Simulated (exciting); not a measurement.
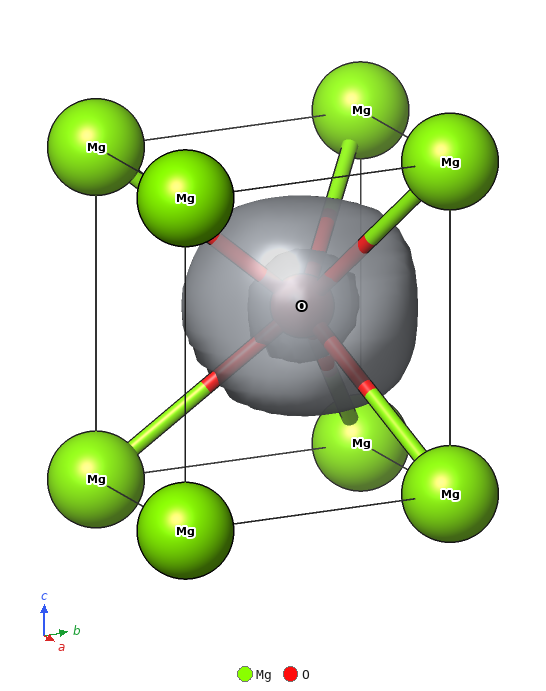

The picture shows: MgO. Isosurface of the ELF at 0.7 (grey), seen slightly off an axis. Core shells and regions of very low density are left out. Sticks mark near contacts.

Space group P-6m2; a structure from a database of computed crystals, not necessarily the ambient phase.

The calculation used Kohn-Sham DFT of a periodic cell, LDA, all-electron LAPW+lo, shipped species files (exciting sodium).

The calculation treats all electrons.

Input

```
<input>
  <title>MgO</title>
  <structure speciespath="./" tshift="false">
    <crystal scale="1">
      <basevect>5.154071164451 0.000000000000 0.000000000000</basevect>
      <basevect>-2.577035582226 4.463556561458 0.000000000000</basevect>
      <basevect>0.000000000000 0.000000000000 4.700872414470</basevect>
    </crystal>
    <species speciesfile="Mg.xml" rmt="2">
      <atom coord="0.000000000000 0.000000000000 0.000000000000"/>
    </species>
    <species speciesfile="O.xml" rmt="1.45">
      <atom coord="0.333333333300 0.666666666700 0.500000000000"/>
    </species>
  </structure>
  <groundstate do="fromscratch" ngridk="10 10 10" rgkmax="7.5" gmaxvr="14" lmaxapw="10" lmaxmat="10" lmaxvr="8" xctype="LDA_PW" stype="Gaussian" swidth="0.00036749" nempty="10" ValenceRelativity="iora*" epsengy="1e-05" epspot="1e-05" maxscl="60" tforce="true" outputlevel="normal"/>
  <properties>
    <chargedensityplot>
      <plot3d>
        <box grid="14 14 13">
          <origin coord="0 0 0"/>
          <point coord="1 0 0"/>
          <point coord="0 1 0"/>
          <point coord="0 0 1"/>
        </box>
      </plot3d>
    </chargedensityplot>
    <elfplot>
      <plot3d>
        <box grid="14 14 13">
          <origin coord="0 0 0"/>
          <point coord="1 0 0"/>
          <point coord="0 1 0"/>
          <point coord="0 0 1"/>
        </box>
      </plot3d>
    </elfplot>
    <exccplot>
      <plot3d>
        <box grid="14 14 13">
          <origin coord="0 0 0"/>
          <point coord="1 0 0"/>
          <point coord="0 1 0"/>
          <point coord="0 0 1"/>
        </box>
      </plot3d>
    </exccplot>
  </properties>
</input>
```

Launched as:

```sh
OMP_NUM_THREADS=1 exciting_smp
```

Below, planes, directions and counts refer to the conventional cell (a = 2.73 Å, b = 2.73 Å, c = 2.49 Å, α = 90.00°, β = 90.00°, γ = 120.00°).

Identify the bonds, lone pairs and shells in this picture.

Answer. The surface consists of one region wrapped around O (its valence shell), counted in one cell of 2 atoms. Regions shared between cells count once. Along the contacts the grid gives the following. Mg–O (2.01 Å): the ELF peaks at about 0.85 in the valence shell of O, 0.6 Å from its nucleus, and is about 0.30 at the midpoint: a closed-shell, largely ionic contact.

Metal or insulator at this level of theory?

Answer. It is gapped, with a Kohn–Sham gap of 4.8 eV on the k-point mesh (the band edges may lie off the mesh, which would make the gap smaller).

Cost: the LDA single point behind this (2 atoms in its input) took 2.9 min on one thread of Arm Neoverse V2. The host was shared with other jobs, which can slow a run.
